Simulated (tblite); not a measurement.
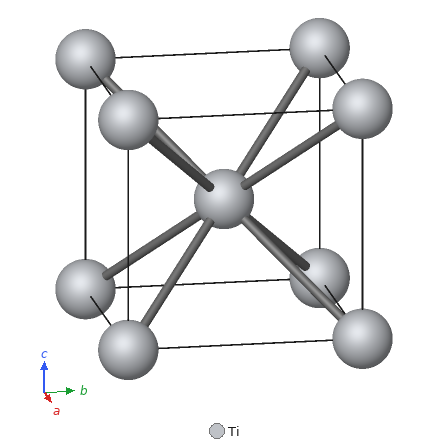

System: Ti, space group Im-3m (No. 229). The picture shows the conventional cell.

Input of the run:
```
import json
import numpy as np
from ase import Atoms
from ase.units import Bohr, Hartree, GPa, kB
from tblite.interface import Calculator

atoms = Atoms(['Ti'],
    cell=[[-1.6410000000, 1.6410000000, 1.6410000000],
     [1.6410000000, -1.6410000000, 1.6410000000],
     [1.6410000000, 1.6410000000, -1.6410000000]],
    scaled_positions=[[0.0000000000, 0.0000000000, 0.0000000000]],
    pbc=True)
n = len(atoms)
atoms = atoms.repeat((4, 4, 4))
calc = Calculator("GFN1-xTB", atoms.numbers, atoms.positions / Bohr, charge=0, uhf=0,
                  lattice=atoms.cell[:] / Bohr, periodic=atoms.pbc)
calc.set("accuracy", 1.0)
calc.set("temperature", 580.2 * kB / Hartree)
calc.set("max-iter", 150)
res = calc.singlepoint()
energy = res.get("energy") * Hartree
forces = -res.get("gradient") * Hartree / Bohr
stress = res.get("virial") * Hartree / atoms.get_volume() / GPa
levels, occ = np.atleast_2d(res.get("orbital-energies")) * Hartree, np.atleast_2d(res.get("orbital-occupations"))
print(f"energy per atom {energy / len(atoms):.6f} eV, pressure {-np.trace(stress) / 3:.3f} GPa")
for s, f, c in zip(atoms.symbols[:n], forces, res.get("charges")):
    print(f"{s:2s} force {f[0]:10.5f} {f[1]:10.5f} {f[2]:10.5f} eV/A  charge {c:8.4f}")
json.dump(dict(energy=energy, forces=forces.tolist(), stress=stress.tolist(), charges=res.get("charges").tolist(),
               levels=levels.tolist(), occupations=occ.tolist()), open("results.json", "w"))
```

Launched with:
```bash
python run.py
```

Computed with tblite 0.8.0: tight-binding or semiempirical theory, no spin polarisation; energies at scaled volumes of the given cell, shape and fractions fixed, counted from the fit's minimum, third-order Birch-Murnaghan fit. Level: GFN1-xTB.

| setting | value |
| --- | --- |
| k mesh | 1×1×1 |
| occupations | Fermi–Dirac |
| smearing width | 0.05 eV |
| potentials | the method's own minimal valence basis |
| program settings | supercell 4,4,4 |

Describe the result: the energy against volume. The volume takes the values 16.62, 16.97, 17.32, 17.68, 18.03, 18.38, 18.74 Å³/atom.

A third-order Birch–Murnaghan fit gives V0 = 18.18 Å³/atom, B0 = 120 GPa and B′ = 4.9. The energy is 60.48 meV/atom at volume 16.62 Å³/atom and 5.99 meV/atom at 18.74 Å³/atom; the lowest computed point is at volume 18.03 Å³/atom (0.49 meV/atom), in a single well.

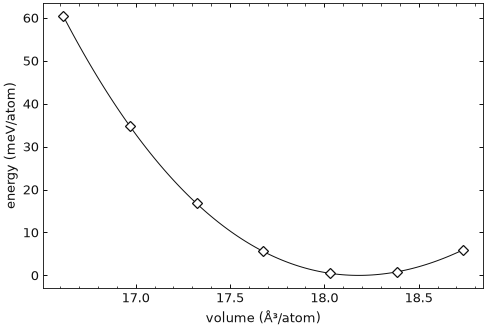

Keep in mind: gamma point supercell.

Run times: 8 timed runs behind this took 8.3 to 66 s of wall time each (median 9.7 s), on one thread of Arm Neoverse V1. The hosts were shared with other jobs, which can slow a run.
